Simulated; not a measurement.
# Angle-resolved view of trilayer HfSeS

How far below the vacuum do the levels of trilayer HfSeS lie, and where along the normal do they sit?

Calculated with an electronic-structure code; DFT, PBEsol, plane-wave PAW, default files, scalar-relativistic, in the first sound run; inputs show where later runs differ.

**1. Starting point**

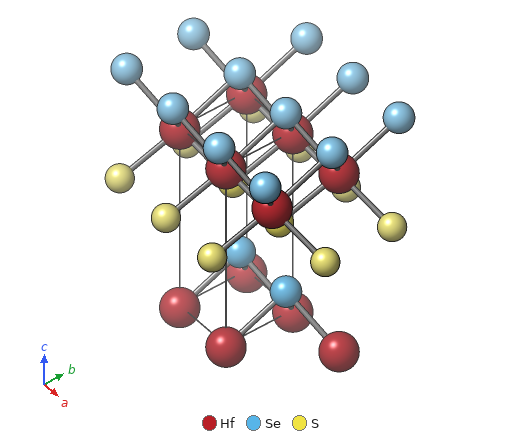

Start, viewed from a free direction; hafnium red, selenium blue, sulfur yellow. 2×1×1 cells are drawn. Some periodic images of atoms are drawn too.

Coordinates:

```cif
data_structure
_symmetry_space_group_name_H-M 'P3m1'
_symmetry_Int_Tables_number 156
_cell_length_a 3.7020
_cell_length_b 3.7020
_cell_length_c 6.2832
_cell_angle_alpha 90.000
_cell_angle_beta 90.000
_cell_angle_gamma 120.000
_cell_volume 74.57
loop_
_atom_site_label
_atom_site_type_symbol
_atom_site_symmetry_multiplicity
_atom_site_Wyckoff_symbol
_atom_site_fract_x
_atom_site_fract_y
_atom_site_fract_z
_atom_site_occupancy
Hf1 Hf 1 a 0.00000 0.00000 0.98812 1
Se1 Se 1 b 0.33333 0.66667 0.24248 1
S1 S 1 c 0.66667 0.33333 0.76939 1
```

**2. The crystal that the slab is cut from**

The crystal itself, as given and without relaxation, is the reference for what the surface changes.

Contents of input.yaml:

```yaml
crystal:
  lattice:
    - [3.7020407655, 0.0, 0.0]
    - [-1.8510203828, 3.2060613488, 0.0]
    - [0.0, 0.0, 6.2831612907]
  atoms:
    - { symbol: Hf, position: [0.0, 0.0, 0.98812109] }
    - { symbol: Se, position: [0.3333333333, 0.6666666667, 0.24248426] }
    - { symbol: S, position: [0.6666666667, 0.3333333333, 0.76939465] }
kpoints:
  mp_grid: { grid: [6, 6, 4] }
scf:
  occupations: { method: fermi_dirac, width: 0.02 }
  n_extra_bands: 4
hamiltonian:
  xc: pbesol
  pseudopotentials: { kind: paw }
output:
  forces: true
  stress: true
```

On the command line:

```bash
dft run input.yaml --threads 4 --pin off --max-ram 14336MiB --backend cpu --events-out ev --progress --plain --runs-dir out
```

Numbers of over 12 decimals in the logs are rounded to 6 here.

Log:

```text
scf.n_extra_bands = 4 over 24 filled bands (N_el = 48.0): the run solves 28 bands
Engine: dft, aarch64-unknown-linux-gnu
Pseudopotentials: kind: paw
Pseudopotential: Hf, paw, valence charge 26, recommended cutoff 420 eV (normal), Hf.paw
Pseudopotential: Se, paw, valence charge 16, recommended cutoff 420 eV (normal), Se.paw
Pseudopotential: S, paw, valence charge 6, recommended cutoff 420 eV (normal), S.paw
Functional definition: PBEsol
  exchange = pbesol_x
  correlation = pbesol_c
Crystal: 3 atoms, lattice volume = 74.575 Å³
Basis set: ecut = 420 eV, 1461 PW (Γ), exchange–correlation on 50×50×90 points (8 copies of the dense FFT grid, shifted against one another)
Bands: 28, of which v1, the nominal top of the filled ones, is band 24 counted from 1 (23 counted from 0)
Symmetry: 6 space group operations
Space group: P3m1 (ITA 156), of the structure as read, at distance tolerance 4.2e-5 Å
k-points: 24 of 144 (time reversal used)
Non-local potential: Hf, projectors of the file, l = 0: 3, l = 1: 2, l = 2: 2, l = 3: 3
Non-local potential: Se, projectors of the file, l = 0: 2, l = 1: 2, l = 2: 3, l = 3: 1
Non-local potential: S, projectors of the file, l = 0: 2, l = 1: 2, l = 2: 2
PAW form: soft (Blöchl's): semilocal exchange-correlation on the pseudo side does not see the compensation charge
PAW frozen core: Hf, regenerated for the run's functional, and the local potential with it (the file was generated under x = pbe(κ = 0.804, μ = 0.219515), c = pbe(β = 0.066725))
PAW frozen core: Se, regenerated for the run's functional, and the local potential with it (the file was generated under x = pbe(κ = 0.804, μ = 0.219515), c = pbe(β = 0.066725))
PAW frozen core: S, regenerated for the run's functional, and the local potential with it (the file was generated under x = pbe(κ = 0.804, μ = 0.219515), c = pbe(β = 0.066725))
PAW one-centre angular grid: Hf, 590 points (default); XC on 64 Gauss nodes
PAW one-centre angular grid: Se, 590 points (default); XC on 64 Gauss nodes
PAW one-centre angular grid: S, 110 points (default); XC on 64 Gauss nodes
Initial density: superposition of atomic densities (neutral atoms: chi_scale 0, normalization atom), corrected by the library's trained network
Initial wavefunctions: pseudopotential atomic-orbital guess
Functional: x = pbesol(κ = 0.804, μ = 0.123457), c = pbesol(β = 0.046)
SCF iter   1: F=—  HF=-21911.459735 eV  |F-HF|=—  |Δ(HF+E_count)|=         —  Δρ=4.14e-3  dr2=2.61e-2  ethr=1.77e-3  ⟨swp⟩=5.9  Hψ=2495  notcnv=0
preconditioner: auto → Resta (q_TF=auto, 2.535 Å⁻¹)  ε∞=5.2  [insulator: Δε(μ)=0.649 eV  Ē_g=11.497 eV  σ=0.020 eV  W_gap=1.00  n_scr=22 (ndim 8)  ℏωp=23.6 eV  f_vac=0.152  D(μ)=0.00/eV (n_scr^D=0)  ε∞_Penn≈5.2]
SCF iter   2: F=—  HF=-21911.454463 eV  |F-HF|=—  |Δ(HF+E_count)|=   5.27e-3  Δρ=1.41e-3  dr2=1.80e-3  ethr=5.45e-5  ⟨swp⟩=2.0  Hψ=1103  notcnv=0
SCF iter   3: F=—  HF=-21911.454468 eV  |F-HF|=—  |Δ(HF+E_count)|=   4.24e-6  Δρ=6.00e-4  dr2=2.50e-4  ethr=3.76e-6  ⟨swp⟩=2.0  Hψ=1062  notcnv=0
SCF iter   4: F=—  HF=-21911.454551 eV  |F-HF|=—  |Δ(HF+E_count)|=   8.34e-5  Δρ=2.71e-4  dr2=7.90e-5  ethr=5.22e-7  ⟨swp⟩=2.0  Hψ=1240  notcnv=0
SCF iter   5: F=—  HF=-21911.454555 eV  |F-HF|=—  |Δ(HF+E_count)|=   3.95e-6  Δρ=7.90e-5  dr2=6.00e-6  ethr=1.65e-7  ⟨swp⟩=2.0  Hψ=1084  notcnv=0
SCF iter   6: F=—  HF=-21911.454563 eV  |F-HF|=—  |Δ(HF+E_count)|=   8.37e-6  Δρ=3.78e-5  dr2=1.54e-6  ethr=1.25e-8  ⟨swp⟩=2.0  Hψ=1224  notcnv=0
SCF iter   7: F=—  HF=-21911.454566 eV  |F-HF|=—  |Δ(HF+E_count)|=   2.75e-6  Δρ=1.08e-5  dr2=1.53e-7  ethr=3.22e-9  ⟨swp⟩=2.0  Hψ=1248  notcnv=0
SCF iter   8: F=-21911.454566 eV  HF=-21911.454566 eV  |F-HF|=1.79e-8  |Δ(HF+E_count)|=   2.42e-7  Δρ=3.48e-6  dr2=1.40e-8  ethr=2.08e-10  ⟨swp⟩=4.2  Hψ=2465  notcnv=0
SCF 1 converged in 8 iterations: F = -21911.454566 eV  dr2 = 1.40e-8
  greatest PAW one-centre occupation: 1.000 electrons in one spin orbital (limit 2), on the Se atom at site 1 (counted from 0), in its partial waves of l = 2
SCF converged after 8 iterations
Free energy (F): -21911.454566 eV
Harris-Foulkes:  -21911.454566 eV  (|F-HF|=1.79e-8)
Internal energy: -21911.454566 eV  (E = F + TS)
E sigma→0 (E₀):  -21911.454566 eV
Fermi energy:    9.483141 eV
--- Per-component energies (eV) ---
  E_band       = -591.458403
  E_kinetic    = 645.989522
  E_local      = -10896.947772  (includes V_loc(G=0)·N_el)
  E_nonlocal   = -1802.925430
  E_hartree    = 5138.582283
  E_xc         = -496.582013
  E_vxc        = -450.652086  (∫ρ·V_xc dr)
  E_paw        = -9257.757782  (= ΣΔE_a)
  E_vpaw       = 1635.912437  (= ΣTr[D̂ρ^β])
  E_aug_tail   = -0.000568  (compensation charges beyond the density's cutoff)
  E_ewald      = -5244.134298
  E_core_change = 2.321491  (= ΣΔE_core)
  E_smearing   = -0.000000  (= −TS)
  E_closure    = 0.000000  (closes the sum)
  Σ components = -21911.454566   (vs F -21911.454566, Δ=0.00e0)
--- Forces (eV/Å), atoms counted from 1 ---
  atom   1  Hf    -0.00000000     0.00000000    -0.06653141
  atom   2  Se    -0.00000000    -0.00000000     0.03935087
  atom   3  S      0.00000000     0.00000000     0.02711307
  max |Σ_I F_I| component: 6.75e-5 eV/Å
--- Stress (GPa, compression-positive) ---
       -1.794148       0.000000      -0.000000
        0.000000      -1.794148       0.000000
       -0.000000       0.000000      -0.370257
  P = ⅓ Tr σ = -1.3195 GPa (-13.195 kbar)
```

Wall time 1.4 s (4 threads of Arm Neoverse V2, shared host); peak memory 0.37 GiB.

The column dr2 measures how far the density is from self-consistency, as an energy; F and HF (Harris–Foulkes) agree once it is small.

This step gave:

| Quantity | Value |
| --- | --- |
| free energy | -21911.4546 eV |
| Fermi energy | 9.483 eV |
| gap by band count | 0.6914 eV |
| symmetry operations | 6 |
| pressure | -1.320 GPa |

The run ends at a pressure of -1.32 GPa, with forces up to 0.067 eV/Å.

(Continued in part 2 of 5.)

[Logs are printed without paths, hosts, clocks, repeated set-up lines and the standing remarks that a program may print on its own settings, such as how far it seeks lower states.]

[Hosts, paths, dates, database ids (printed as entryN), source tags and the programs' standing remarks are cut or masked in the printed files.]

[Maps of the electrostatic potential energy from the program leave out the sawtooth potential of an applied field or a dipole correction, so their vacuum need not be flat; work functions include it.]
